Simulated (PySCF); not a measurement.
# From one method to the next for LiPb (quartet)

Aim: see what other levels and later steps give for LiPb (quartet).

Method: method and basis as typed in the scripts; program: PySCF 2.14.0.

5 further runs of the same task are left out: 1 for a known fault of the program, 4 that didn't finish.

**1. The starting structure**

LiPb (quartet): 2 atoms, charge 0, spin multiplicity 4.

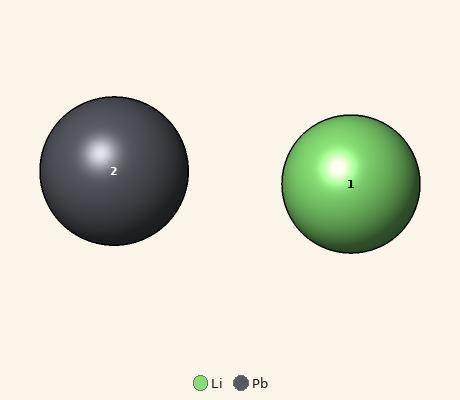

The starting geometry (lithium green, lead dark grey); atoms are numbered from 1 in the order of the file.

**2. Base script**

input.py

```python
from pyscf import gto, scf

mol = gto.M(
    atom='Li 0 0 0; Pb 0 0 2.546',
    basis='sbkjc',
    ecp={'Li': 'sbkjc', 'Pb': 'sbkjc'},
    charge=0,
    spin=3,
    verbose=4,
)
mf = scf.UHF(mol)
mf.kernel()
mf.dip_moment()
print('orbital energies (hartree):', [e[max(0, n-3):n+3].round(4) for e, n in zip(mf.mo_energy, mol.nelec)])
```

The run is started by

```
$ OMP_NUM_THREADS=1 python input.py
```

What it wrote:

```text
PySCF version 2.14.0

[INPUT] verbose = 4
[INPUT] num. atoms = 2
[INPUT] num. electrons = 5
[INPUT] charge = 0
[INPUT] spin (= nelec alpha-beta = 2S) = 3
[INPUT] symmetry False subgroup None
[INPUT] Mole.unit = angstrom
[INPUT] Symbol           X                Y                Z      unit          X                Y                Z       unit  Magmom
[INPUT]  1 Li     0.000000000000   0.000000000000   0.000000000000 AA    0.000000000000   0.000000000000   0.000000000000 Bohr   0.0
[INPUT]  2 Pb     0.000000000000   0.000000000000   2.546000000000 AA    0.000000000000   0.000000000000   4.811242713143 Bohr   0.0

nuclear repulsion = 0.831386034438335
number of shells = 8
number of NR pGTOs = 36
number of NR cGTOs = 16
basis = sbkjc
ecp = {'Li': 'sbkjc', 'Pb': 'sbkjc'}

******** <class 'pyscf.scf.uhf.UHF'> ********
method = UHF
initial guess = minao
damping factor = 0
level_shift factor = 0
DIIS = <class 'pyscf.scf.diis.CDIIS'>
diis_start_cycle = 1
diis_space = 8
diis_damp = 0
SCF conv_tol = 1e-09
SCF conv_tol_grad = None
SCF max_cycles = 50
direct_scf = True
direct_scf_tol = 1e-13
number electrons alpha = 4  beta = 1
Set gradient conv threshold to 3.16228e-05
init E= -3.31208300995366
[... the frontier-level lines of each cycle are left out ...]

cycle= 1 E= -3.56824305869384  delta_E= -0.256  |g|= 0.0636  |ddm|=  1.3
cycle= 2 E= -3.58077691203662  delta_E= -0.0125  |g|= 0.0216  |ddm|=  0.3
cycle= 3 E= -3.5828458241349  delta_E= -0.00207  |g|= 0.00889  |ddm|= 0.124
cycle= 4 E= -3.58340282004431  delta_E= -0.000557  |g|= 0.00405  |ddm|= 0.0696
cycle= 5 E= -3.58355533420674  delta_E= -0.000153  |g|= 0.000947  |ddm|= 0.0504
cycle= 6 E= -3.58356141817092  delta_E= -6.08e-06  |g|= 0.000133  |ddm|= 0.0114
cycle= 7 E= -3.58356148520008  delta_E= -6.7e-08  |g|= 4.89e-05  |ddm|= 0.000916
cycle= 8 E= -3.58356149629937  delta_E= -1.11e-08  |g|= 1.47e-05  |ddm|= 0.000309
cycle= 9 E= -3.5835614975387  delta_E= -1.24e-09  |g|= 2.02e-06  |ddm|= 0.000144
cycle= 10 E= -3.58356149755725  delta_E= -1.85e-11  |g|= 4.06e-07  |ddm|= 1.98e-05
Extra cycle  E= -3.58356149755791  delta_E= -6.69e-13  |g|= 1.85e-07  |ddm|= 3.12e-06
converged SCF energy = -3.58356149755791  <S^2> = 3.7529803  2S+1 = 4.0014899
Dipole moment(X, Y, Z, Debye):  0.00000, -0.00000, -5.93719
orbital energies (hartree): [array([-0.2629, -0.2243, -0.2243, -0.0123,  0.031 ,  0.031 ]), array([-0.4551, -0.0077,  0.0269,  0.0269])]
```

Wall time 0.55 s (1 thread of Arm Neoverse V2, shared host).

In short: E(SCF) = -3.583561 Eh, 10 cycles, ⟨S²⟩ = 3.753, μ = 5.94 D.

The bond length is a typed value, not an optimised one. The quartet is typed in the script; nothing here shows that it is the ground state.

**3. Revpbe (UKS)**

Variant 1 changes functional: none (Hartree–Fock) → revpbe; SCF type: UHF → UKS; step after the SCF: none → analyze.

Edit input.py of step 2 so:

```diff
@@ -1,2 +1,2 @@
-from pyscf import gto, scf
+from pyscf import gto, dft
 
@@ -10,4 +10,5 @@
 )
-mf = scf.UHF(mol)
+mf = dft.UKS(mol, xc='revpbe')
 mf.kernel()
+mf.mulliken_pop()
 mf.dip_moment()
```

The run is started by

```
$ OMP_NUM_THREADS=1 python input.py
```

What it wrote:

```text
[... 20 set-up lines left out, the same as in an earlier log ...]
******** <class 'pyscf.dft.uks.UKS'> ********
method = UKS
[... 13 set-up lines left out, the same as in an earlier log ...]
XC library pyscf.dft.libxc version 7.0.0
    S. Lehtola, C. Steigemann, M. J.T. Oliveira, and M. A.L. Marques.,  SoftwareX 7, 1–5 (2018)
XC functionals = revpbe
    Y. Zhang and W. Yang.,  Phys. Rev. Lett. 80, 890 (1998)
    J. P. Perdew, K. Burke, and M. Ernzerhof.,  Phys. Rev. Lett. 77, 3865 (1996)
    J. P. Perdew, K. Burke, and M. Ernzerhof.,  Phys. Rev. Lett. 78, 1396 (1997)
radial grids:
    Treutler-Ahlrichs [JCP 102, 346 (1995); DOI:10.1063/1.469408] (M4) radial grids
[... 1 set-up line left out, the same as in an earlier log ...]
becke partition: Becke, JCP 88, 2547 (1988); DOI:10.1063/1.454033
pruning grids: <function nwchem_prune>
grids dens level: 3
symmetrized grids: False
atomic radii adjust function: <function treutler_atomic_radii_adjust>
small_rho_cutoff = 0
[... 1 set-up line left out, the same as in an earlier log ...]
tot grids = 36952
init E= -3.62098920376987
[... the frontier-level lines of each cycle are left out ...]

cycle= 1 E= -3.71200068775164  delta_E= -0.091  |g|= 0.0209  |ddm|= 1.37
cycle= 2 E= -3.71234250847458  delta_E= -0.000342  |g|= 0.0185  |ddm|= 0.242
cycle= 3 E= -3.71311320383065  delta_E= -0.000771  |g|= 0.00317  |ddm|= 0.102
cycle= 4 E= -3.71313854545928  delta_E= -2.53e-05  |g|= 0.000268  |ddm|= 0.0175
cycle= 5 E= -3.71313870484533  delta_E= -1.59e-07  |g|= 2.09e-05  |ddm|= 0.00155
cycle= 6 E= -3.71313870621968  delta_E= -1.37e-09  |g|= 2.76e-06  |ddm|= 0.000145
cycle= 7 E= -3.71313870623901  delta_E= -1.93e-11  |g|= 1.36e-07  |ddm|= 1.56e-05
Extra cycle  E= -3.71313870623901  delta_E= -5.33e-15  |g|= 1.48e-07  |ddm|= 1.46e-06
converged SCF energy = -3.71313870623901  <S^2> = 3.7502468  2S+1 = 4.0001234
 ** Mulliken pop       alpha | beta **
pop of  0 Li 2s        0.43815 | 0.05454
pop of  0 Li 3s        0.05858 | 0.00777
pop of  0 Li 2px       0.16587 | -0.00000
pop of  0 Li 2py       0.16587 | 0.00000
pop of  0 Li 2pz       0.10953 | 0.05229
pop of  0 Li 3px      -0.00773 | 0.00000
pop of  0 Li 3py      -0.00773 | 0.00000
pop of  0 Li 3pz      -0.00785 | -0.00117
pop of  1 Pb 6s        0.95485 | 0.95161
pop of  1 Pb 7s       -0.07709 | -0.06514
pop of  1 Pb 6px       0.69130 | 0.00000
pop of  1 Pb 6py       0.69130 | -0.00000
pop of  1 Pb 6pz       0.60206 | 0.00428
pop of  1 Pb 7px       0.15055 | -0.00000
pop of  1 Pb 7py       0.15055 | -0.00000
pop of  1 Pb 7pz      -0.07822 | -0.00418
In total             4.00000 | 1.00000
 ** Mulliken atomic charges   ( Nelec_alpha | Nelec_beta ) **
charge of  0Li =     -0.02812  (     0.91469      0.11343 )
charge of  1Pb =      0.02812  (     3.08531      0.88657 )
Dipole moment(X, Y, Z, Debye): -0.00000,  0.00000, -4.82959
orbital energies (hartree): [array([-0.1658, -0.1342, -0.1342, -0.0769, -0.032 , -0.032 ]), array([-0.3767, -0.0982, -0.0717, -0.0717])]
```

Wall time 0.89 s (1 thread of Arm Neoverse V2, shared host).

Result: E(SCF) = -3.713139 Eh, 7 cycles, ⟨S²⟩ = 3.750, μ = 4.83 D.

**4. Revtpss (UKS)**

Variant 2 changes functional: none (Hartree–Fock) → revtpss; SCF type: UHF → UKS; step after the SCF: none → analyze.

Edit input.py of step 2 so:

```diff
@@ -1,2 +1,2 @@
-from pyscf import gto, scf
+from pyscf import gto, dft
 
@@ -10,4 +10,5 @@
 )
-mf = scf.UHF(mol)
+mf = dft.UKS(mol, xc='revtpss')
 mf.kernel()
+mf.mulliken_pop()
 mf.dip_moment()
```

The run is started by

```
$ OMP_NUM_THREADS=1 python input.py
```

What it wrote:

```text
[... 37 set-up lines left out, the same as in an earlier log ...]
XC functionals = revtpss
    J. P. Perdew, A. Ruzsinszky, G. I. Csonka, L. A. Constantin, and J. Sun.,  Phys. Rev. Lett. 103, 026403 (2009)
    J. P. Perdew, A. Ruzsinszky, G. I. Csonka, L. A. Constantin, and J. Sun.,  Phys. Rev. Lett. 106, 179902 (2011)
    J. P. Perdew, A. Ruzsinszky, G. I. Csonka, L. A. Constantin, and J. Sun.,  Phys. Rev. Lett. 103, 026403 (2009)
    J. P. Perdew, A. Ruzsinszky, G. I. Csonka, L. A. Constantin, and J. Sun.,  Phys. Rev. Lett. 106, 179902 (2011)
[... 11 set-up lines left out, the same as in an earlier log ...]
init E= -3.59675207265713
[... the frontier-level lines of each cycle are left out ...]

cycle= 1 E= -3.69697677173652  delta_E= -0.1  |g|= 0.0245  |ddm|= 1.35
cycle= 2 E= -3.6981826441761  delta_E= -0.00121  |g|= 0.0115  |ddm|= 0.249
cycle= 3 E= -3.69847396359036  delta_E= -0.000291  |g|= 0.00486  |ddm|= 0.0805
cycle= 4 E= -3.6985246989398  delta_E= -5.07e-05  |g|= 0.000961  |ddm|= 0.0248
cycle= 5 E= -3.69852627148482  delta_E= -1.57e-06  |g|= 0.000538  |ddm|= 0.00293
cycle= 6 E= -3.69852700259375  delta_E= -7.31e-07  |g|= 4.67e-05  |ddm|= 0.00282
cycle= 7 E= -3.69852700947211  delta_E= -6.88e-09  |g|= 2.95e-06  |ddm|= 0.000501
cycle= 8 E= -3.69852700949542  delta_E= -2.33e-11  |g|= 3.08e-07  |ddm|= 1.92e-05
Extra cycle  E= -3.69852700949552  delta_E= -1.06e-13  |g|= 1.97e-07  |ddm|= 1.88e-06
converged SCF energy = -3.69852700949552  <S^2> = 3.7501751  2S+1 = 4.0000875
 ** Mulliken pop       alpha | beta **
pop of  0 Li 2s        0.43439 | 0.06269
pop of  0 Li 3s        0.05872 | 0.00903
pop of  0 Li 2px       0.15714 | 0.00000
pop of  0 Li 2py       0.15714 | 0.00000
pop of  0 Li 2pz       0.11226 | 0.05671
pop of  0 Li 3px      -0.00817 | 0.00000
pop of  0 Li 3py      -0.00817 | 0.00000
pop of  0 Li 3pz      -0.00817 | -0.00008
pop of  1 Pb 6s        0.94780 | 0.93425
pop of  1 Pb 7s       -0.07284 | -0.06225
pop of  1 Pb 6px       0.70233 | -0.00000
pop of  1 Pb 6py       0.70233 | -0.00000
pop of  1 Pb 6pz       0.60771 | 0.00460
pop of  1 Pb 7px       0.14870 | -0.00000
pop of  1 Pb 7py       0.14870 | -0.00000
pop of  1 Pb 7pz      -0.07988 | -0.00496
In total             4.00000 | 1.00000
 ** Mulliken atomic charges   ( Nelec_alpha | Nelec_beta ) **
charge of  0Li =     -0.02349  (     0.89513      0.12835 )
charge of  1Pb =      0.02349  (     3.10487      0.87165 )
Dipole moment(X, Y, Z, Debye): -0.00000,  0.00000, -5.04576
orbital energies (hartree): [array([-0.1654, -0.1331, -0.1331, -0.0694, -0.0237, -0.0237]), array([-0.383 , -0.067 , -0.0348, -0.0348])]
```

Wall time 1.5 s (1 thread of Arm Neoverse V2, shared host).

This run: E(SCF) = -3.698527 Eh, 8 cycles, ⟨S²⟩ = 3.750, μ = 5.05 D.

[end of part 1 of 2]
